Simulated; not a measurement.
**Magnetic starts on CoS2 monolayer**

Aim: find out whether CoS2 monolayer keeps magnetic moments.

Main program and level: unnamed code; PBE with U = 3.15 eV on Co d, ortho-atomic projectors; plane waves, U on orthogonalised atomic orbitals unless named otherwise, collinear spin, no spin–orbit coupling.

## Step 1: The structure

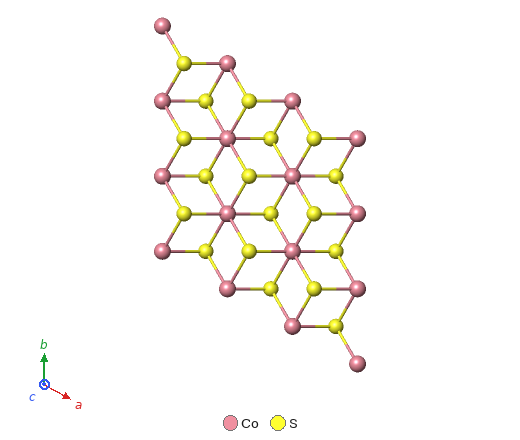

Start, viewed from above; cobalt pink, sulfur yellow. 3×3×1 cells are drawn. Some periodic images of atoms are drawn too.

The cell holds 3 atoms: 1 Co and 2 S. Its edges and angles: a = 3.210 Å, b = 3.210 Å, c = 17.539 Å, α = 90.0°, β = 90.0°, γ = 120.0°. It derives from CoS2. one layer cut from the bulk crystal, unrelaxed, 15 A of vacuum. Vacuum lies along c.

Structure file:

```cif
data_structure
_symmetry_space_group_name_H-M 'P 1'
_symmetry_Int_Tables_number 1
_cell_length_a 3.2097
_cell_length_b 3.2097
_cell_length_c 17.5387
_cell_angle_alpha 90.000
_cell_angle_beta 90.000
_cell_angle_gamma 120.000
_cell_volume 156.48
loop_
_atom_site_label
_atom_site_type_symbol
_atom_site_fract_x
_atom_site_fract_y
_atom_site_fract_z
_atom_site_occupancy
Co1 Co 0.00000 0.00000 0.50000 1
S2 S 0.33333 0.66667 0.57237 1
S3 S 0.66667 0.33333 0.42762 1
```

The cell comes from a database of computed structures, and need not be the one that the compound takes in experiment.

## Step 2: Probe run

One run in the crystal's own cell, under PBE with U = 3.15 eV on Co d, ortho-atomic projectors, shows which elements keep a moment. Transition or f elements with 0.3 μB or more enter the spin model; moments induced on other atoms do not.

input.yaml reads:

```yaml
crystal:
  lattice:
    - [3.209725853, 0.0, 0.0]
    - [-1.604862926, 2.779704128, 0.0]
    - [0.0, 0.0, 17.538735]
  atoms:
    - { symbol: Co, position: [0.0, 0.0, 0.5], spin: 3.0 }
    - { symbol: S, position: [0.333333333, 0.666666667, 0.572375] }
    - { symbol: S, position: [0.666666667, 0.333333333, 0.427625] }
magnetization:
  spin_polarized: true
kpoints:
  mp_grid: { grid: [9, 9, 1] }
hamiltonian:
  xc: pbe
  hubbard:
    sites: [{ species: Co, l: d, u_eff: 3.15 }]
    projectors: ortho-atomic
scf:
  occupations: { method: fermi_dirac, width: 0.05 }
output:
  eigenvalues: true
```

Run with:

```sh
$ dft run input.yaml --threads 4 --pin off --max-ram 8192MiB --backend cpu --events-out ev --progress --plain --runs-dir out
```

Numbers of over 12 decimals in the logs are rounded to 6 here.

What it wrote:

```text
Engine: dft, aarch64-unknown-linux-gnu
Pseudopotentials: kind: paw
Pseudopotential: Co, paw, valence charge 17, recommended cutoff 420 eV (normal), Co.paw
Pseudopotential: S, paw, valence charge 6, recommended cutoff 420 eV (normal), S.paw
Functional definition: PBE
  parameter kappa = 0.804
  parameter beta = 0.066725
  exchange = pbe_x(kappa = kappa, mu = beta*pi^2/3)
  correlation = pbe_c(beta = beta)
Crystal: 3 atoms, lattice volume = 156.482 Å³
Basis set: ecut = 420 eV, 3119 PW (Γ)
Bands: 20, of which v1, the nominal top of the filled ones, is band 15 counted from 1 (14 counted from 0)
Symmetry: 12 space group operations
Space group: P-3m1 (ITA 164), of the structure as read, at distance tolerance 5.4e-5 Å
Magnetic group: BNS 164.85 (UNI 1315), of the structure as read, at distance tolerance 5.4e-5 Å
k-points: 12 of 81
Non-local potential: Co, projectors of the file, l = 0: 3, l = 1: 2, l = 2: 3, l = 3: 1
Non-local potential: S, projectors of the file, l = 0: 2, l = 1: 2, l = 2: 2
PAW form: soft (Blöchl's): semilocal exchange-correlation on the pseudo side does not see the compensation charge
PAW one-centre angular grid: Co, 590 points (default); XC on 64 Gauss nodes
PAW one-centre angular grid: S, 110 points (default); XC on 64 Gauss nodes
Initial density: superposition of atomic densities (neutral atoms: chi_scale 0, normalization atom)
Starting moments: Σ|m| = 3 μB on 1 of 3 sites
Initial wavefunctions: pseudopotential atomic-orbital guess
Functional: x = pbe(κ = 0.804, μ = 0.219515), c = pbe(β = 0.066725)
SCF iter   1: F=—  HF=-6927.616362 eV  |F-HF|=—  |Δ(HF+E_count)|=         —  Δρ=5.84e-2 (↑2.84e-2 ↓5.84e-2)  dr2=3.16e0  dr2_m=2.55e0  M=1.335 μB ∫|m|=1.746 μB  β_m=0.30  ethr=3.10e-3  ⟨swp⟩=9.9  Hψ=3278  notcnv=0
preconditioner: auto → none  [metal: Δε(μ)=0.069 eV  Ē_g=10.047 eV  σ=0.050 eV  W_gap=0.32  n_scr=10 (ndim 8)  ℏωp=13.6 eV  f_vac=0.649  D(μ)=3.11/eV (n_scr^D=10)  sad-step TF]
SCF iter   2: F=—  HF=-6927.956365 eV  |F-HF|=—  |Δ(HF+E_count)|=   3.40e-1  Δρ=3.84e-2 (↑3.84e-2 ↓1.36e-2)  dr2=1.19e0  dr2_m=7.14e-1  M=1.612 μB ∫|m|=1.945 μB  β_m=0.30  ethr=3.10e-3  ⟨swp⟩=2.6  Hψ=958  notcnv=0  defer=13
SCF iter   3: F=—  HF=-6927.979465 eV  |F-HF|=—  |Δ(HF+E_count)|=   2.31e-2  Δρ=3.90e-2 (↑2.85e-2 ↓3.90e-2)  dr2=5.07e-1  dr2_m=1.56e0  M=1.011 μB ∫|m|=1.614 μB  β_m=0.30  ethr=3.10e-3  ⟨swp⟩=2.5  Hψ=846  notcnv=0  defer=13
SCF iter   4: F=—  HF=-6928.176576 eV  |F-HF|=—  |Δ(HF+E_count)|=   1.97e-1  Δρ=2.91e-2 (↑2.91e-2 ↓2.47e-2)  dr2=4.71e-2  dr2_m=1.01e0  M=0.935 μB ∫|m|=1.546 μB  β_m=0.30  ethr=1.75e-3  ⟨swp⟩=2.5  Hψ=730  notcnv=0  defer=13
[...]
SCF 1 converged in 29 iterations: F = -6928.877762 eV  dr2 = 1.55e-10
[...]
Starting moments: Σ|m| = 3 μB on 1 of 3 sites; this step starts from the density that it was given
[...]
an SCF towards Hund's moment on open shells that bore less, with the run's symmetry operations kept, reached no lower state that the run goes on to. This is no proof of a minimum
Symmetry: 1 space group operations
k-points: 41 of 81 (time reversal used)
[...]
an SCF from ferromagnetic starting moments (3.00, 0.00, 0.00 Bohr magnetons, atom by atom) was given up at its iteration 15, 1.78 meV above the state that the run had reached, since its moments had collapsed: that state stands; the SCF set out from the atoms and, under a Hubbard term, can stand on another filling of the shells than the run's state, so that by this SCF it is not known whether that order lies lower
WARN: the starting moments were not kept: the SCF closed with an absolute magnetisation of 4.7e-6 μB, where they sum to 3 μB in size (1 site). That is at most 0.1 of that sum. Measured as dr2_m measures the in/out step, that magnetisation stands 3.7e-11 eV from none, at or under the dr2_threshold of 1.0e-7 eV: it is no larger than a step whose dr2_m would equal this threshold. The system may hold no moment; this SCF  [...]
SCF converged after 29 iterations
Magnetization: -0.0000 μB (14.5000 up, 14.5000 down)
Absolute magnetization: 0.0000 μB (∫|ρ↑−ρ↓|, with the PAW one-centre terms)
Spin contamination: 0.0000 ħ² per cell (⟨S²⟩ above its minimum at these occupations)
Per-site moments (μB) at R_I (Å): [(-3.469554843985359e-6, 0.926556), (-8.040911522811886e-8, 0.926556), (-8.04091152199437e-8, 0.926556)]
Free energy (F): -6928.877762 eV
Harris-Foulkes:  -6928.877762 eV  (|F-HF|=1.24e-10)
Internal energy: -6928.860222 eV  (E = F + TS)
E sigma→0 (E₀):  -6928.868992 eV
Entropy (-TS):   -0.017541 eV (-5.847 meV/atom)
Fermi energy:    -1.733434 eV
--- Per-component energies (eV) ---
  E_band       = -673.302796
  E_kinetic    = 667.171403
  E_local      = -20485.925920  (includes V_loc(G=0)·N_el)
  E_nonlocal   = 513.265632
  E_hartree    = 9759.508236
  E_xc         = -352.327386
  E_vxc        = -378.945830  (∫ρ·V_xc dr)
  E_hubbard    = 2.044904  (on-site DFT+U / exact-exchange correction)
  E_vhub       = -8.338254  (the Hubbard potential's part of the band-sum identity)
  E_paw        = -2716.359499  (= ΣΔE_a)
  E_vpaw       = -499.545513  (= ΣTr[D̂ρ^β])
  E_aug_tail   = 0.000094  (compensation charges beyond the density's cutoff)
  E_ewald      = 5683.762314
  E_smearing   = -0.017541  (= −TS)
  E_closure    = 0.000000  (closes the sum)
  Σ components = -6928.877762   (vs F -6928.877762, Δ=0.00e0)
--- Band table (eV; the first three rows and the last of 24) ---
  k-point 0 ↑: bands = [... 11 lower, -2.6306, -2.4587, -0.8710, -0.8710, 1.4808, 1.4808, 3.9746, 4.2831, ... 1 higher]
  k-point 1 ↑: bands = [... 11 lower, -2.7857, -2.1814, -1.3198, -0.9605, 0.8418, 1.3415, 4.2237, 4.5007, ... 1 higher]
  k-point 2 ↑: bands = [... 11 lower, -3.0962, -2.0224, -1.8860, -1.3341, 0.1959, 1.1672, 4.8703, 5.0830, ... 1 higher]
  k-point 11 ↓: bands = [... 11 lower, -4.0315, -3.2721, -2.3385, -2.3385, 0.3405, 0.3405, 5.8139, 7.3246, ... 1 higher]
Occupation matrices written to <dir>
```

It took 14 s on 4 threads of Arm Neoverse V2, shared host; peak memory 0.57 GiB; 51 s of CPU time.

In the SCF lines HF is the Harris–Foulkes energy and dr2 the Hartree energy of the density residual, in eV; the loop may stop once dr2 is under the threshold and the program's other checks hold. Hψ counts applications of the Hamiltonian.

No atom keeps a moment above 0.05 μB.

The run ends non-magnetic; no element reaches 0.3 μB.

## Step 3: Parallel start

The parallel start is run again with a narrower occupation width, which is kinder to small moments.

input.yaml: that of step 2 with these lines changed.

```diff
@@ -19,3 +19,3 @@
 scf:
-  occupations: { method: fermi_dirac, width: 0.05 }
+  occupations: { method: fermi_dirac, width: 0.04 }
 output:
```

What it wrote:

```text
[...]
Crystal: 3 atoms, lattice volume = 156.482 Å³
Basis set: ecut = 420 eV, 3119 PW (Γ)
Bands: 20, of which v1, the nominal top of the filled ones, is band 15 counted from 1 (14 counted from 0)
[... 1 set-up line left out ...]
[...]
k-points: 12 of 81
[...]
Starting moments: Σ|m| = 3 μB on 1 of 3 sites
[...]
SCF iter   1: F=—  HF=-6927.611739 eV  |F-HF|=—  |Δ(HF+E_count)|=         —  Δρ=5.79e-2 (↑2.81e-2 ↓5.79e-2)  dr2=3.12e0  dr2_m=2.50e0  M=1.353 μB ∫|m|=1.748 μB  β_m=0.30  ethr=3.10e-3  ⟨swp⟩=10.1  Hψ=3300  notcnv=0
[...]
SCF iter  28: F=-6928.874600 eV  HF=-6928.874600 eV  |F-HF|=6.00e-11  |Δ(HF+E_count)|=  3.09e-11  Δρ=1.77e-7 (↑1.63e-7 ↓1.77e-7)  dr2=1.03e-10  dr2_m=2.72e-11  M=-0.000 μB ∫|m|=0.000 μB  ethr=1.00e-11  ⟨swp⟩=1.0  Hψ=1209  notcnv=0
SCF 1 converged in 28 iterations: F = -6928.874600 eV  dr2 = 1.03e-10
[...]
[... 1 set-up line left out ...]
k-points: 41 of 81 (time reversal used)
[...]
SCF converged after 28 iterations
Magnetization: -0.0000 μB (14.5000 up, 14.5000 down)
Absolute magnetization: 0.0000 μB (∫|ρ↑−ρ↓|, with the PAW one-centre terms)
[...]
Per-site moments (μB) at R_I (Å): [(8.268609855486661e-7, 0.926556), (-6.448778939060117e-6, 0.926556), (-6.448778939020038e-6, 0.926556)]
Free energy (F): -6928.874600 eV
[...]
Internal energy: -6928.863338 eV  (E = F + TS)
E sigma→0 (E₀):  -6928.868969 eV
Entropy (-TS):   -0.011262 eV (-3.754 meV/atom)
Fermi energy:    -1.732914 eV
[...]
--- Band table (eV; the first three rows and the last of 24) ---
  k-point 0 ↑: bands = [... 11 lower, -2.6308, -2.4594, -0.8723, -0.8723, 1.4804, 1.4804, 3.9748, 4.2832, ... 1 higher]
  k-point 1 ↑: bands = [... 11 lower, -2.7860, -2.1820, -1.3207, -0.9617, 0.8415, 1.3411, 4.2239, 4.5009, ... 1 higher]
  k-point 2 ↑: bands = [... 11 lower, -3.0965, -2.0231, -1.8865, -1.3351, 0.1960, 1.1669, 4.8704, 5.0831, ... 1 higher]
  k-point 11 ↓: bands = [... 11 lower, -4.0316, -3.2723, -2.3388, -2.3388, 0.3408, 0.3408, 5.8134, 7.3242, ... 1 higher]
Occupation matrices written to <dir>
```

Elapsed: 12 s, on 4 threads; peak memory 0.57 GiB.

No atom keeps a moment above 0.05 μB.

The run ends non-magnetic.

## Step 4: Compensated q=(0,1/2,0) +− start

Some crystals lose a parallel moment but keep an opposed one, so this pattern is tried.

input.yaml, the sections that differ from step 3:

```yaml
crystal:
  lattice:
    - [3.209725853, 0.0, 0.0]
    - [-3.209725852, 5.559408256, 0.0]
    - [0.0, 0.0, 17.538735]
  atoms:
    - { symbol: Co, position: [0.0, 0.0, 0.5], spin: 3.0 }
    - { symbol: Co, position: [0.0, 0.5, 0.5], spin: -3.0 }
    - { symbol: S, position: [0.333333333, 0.3333333335, 0.572375] }
    - { symbol: S, position: [0.333333333, 0.8333333335, 0.572375] }
    - { symbol: S, position: [0.666666667, 0.1666666665, 0.427625] }
    - { symbol: S, position: [0.666666667, 0.6666666665, 0.427625] }
kpoints:
  mp_grid: { grid: [10, 5, 1] }
output:
  eigenvalues: true
  write_density: true
  write_potential: true
  elf: true
  volumetric_format: npy
# magnetization, hamiltonian, scf: as in step 3
```

What it wrote:

```text
[...]
Crystal: 6 atoms, lattice volume = 312.964 Å³
Basis set: ecut = 420 eV, 6179 PW (Γ)
Bands: 39, of which v1, the nominal top of the filled ones, is band 29 counted from 1 (28 counted from 0)
Symmetry: 4 space group operations
[...]
k-points: 18 of 50
[...]
Starting moments: Σ|m| = 6 μB on 2 of 6 sites
[...]
k-point 1 ↑: bands = [... 25 lower, -2.3942, -2.3938, -2.2220, -1.2515, -0.9403, 0.8523, 0.9403, 1.1259, ... 6 higher]
  k-point 2 ↑: bands = [... 25 lower, -2.0754, -1.9859, -1.7899, -1.7616, -1.2320, 0.2384, 0.3953, 1.1279, ... 6 higher]
  k-point 17 ↓: bands = [... 25 lower, -2.8610, -2.7506, -2.7506, -2.0207, -2.0207, 0.0485, 0.0485, 0.9402, ... 6 higher]
Occupation matrices written to <dir>
[key lines of the parts left out:]
SCF converged after 37 iterations
Magnetization: 0.0000 μB (29.0000 up, 29.0000 down)
Free energy (F): -13857.744862 eV
Fermi energy:    -1.731779 eV
```

The job ended after 88 s (4 threads; peak memory 1.4 GiB).

No atom keeps a moment above 0.05 μB.

The run ends non-magnetic.

## Step 5: Summary of results

```yaml
start_parallel: non-magnetic
start_compensated_q_0_1_over_2_0: non-magnetic
```

What this shows: CoS2 monolayer keeps no moment at this level from any start that finished.

[Logs and program files are shortened in this print: banners, set-up blocks, solver, clock and traceback lines can be left out without a mark of their own.]

[Logs are printed without paths, hosts, clocks, repeated set-up lines and the standing remarks that a program may print on its own settings, such as how far it seeks lower states.]

[Hosts, paths, dates, database ids (printed as entryN), source tags and the programs' standing remarks are cut or masked in the printed files.]

[Where a cell is said to come from a database of computed structures, the database is the Materials Project.]
